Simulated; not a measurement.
# Electron bands of ZrBr

A single layer of ZrBr with a hexagonal cell, 6.1 Å from its lowest to its highest nuclei, a = 3.534 Å in the plane. The plot shows bands computed with PBE (a plane-wave cutoff of 420 eV and 9 × 9 × 1 k-points). Zero is the Fermi level.

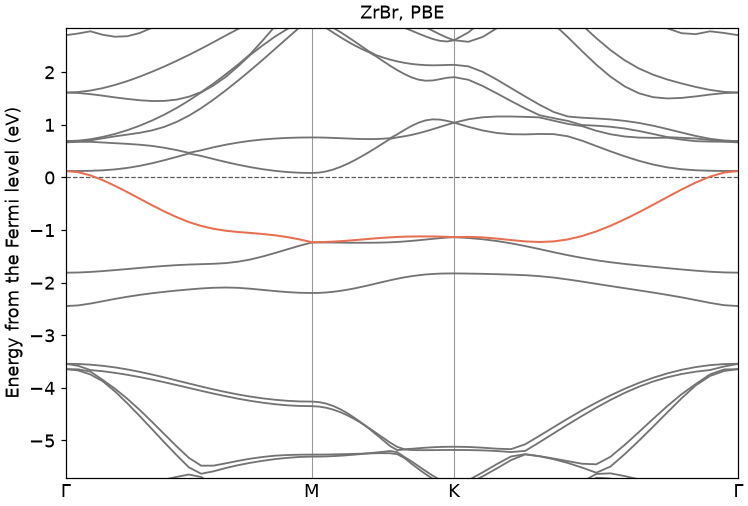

There is no gap: one band passes through the Fermi level on the path. It runs from −1.23 eV at M to 0.12 eV at Γ. The run leaves out spin–orbit coupling, which splits some of these bands by up to a few tenths of an eV.

Cost of the run (SCF and bands, PBE, ZrBr, 4 atoms, k-mesh 9×9×1, cutoff 420 eV): 2.5 s of wall time on 4 threads of Intel Xeon Platinum 8559C (Emerald Rapids), shared host.
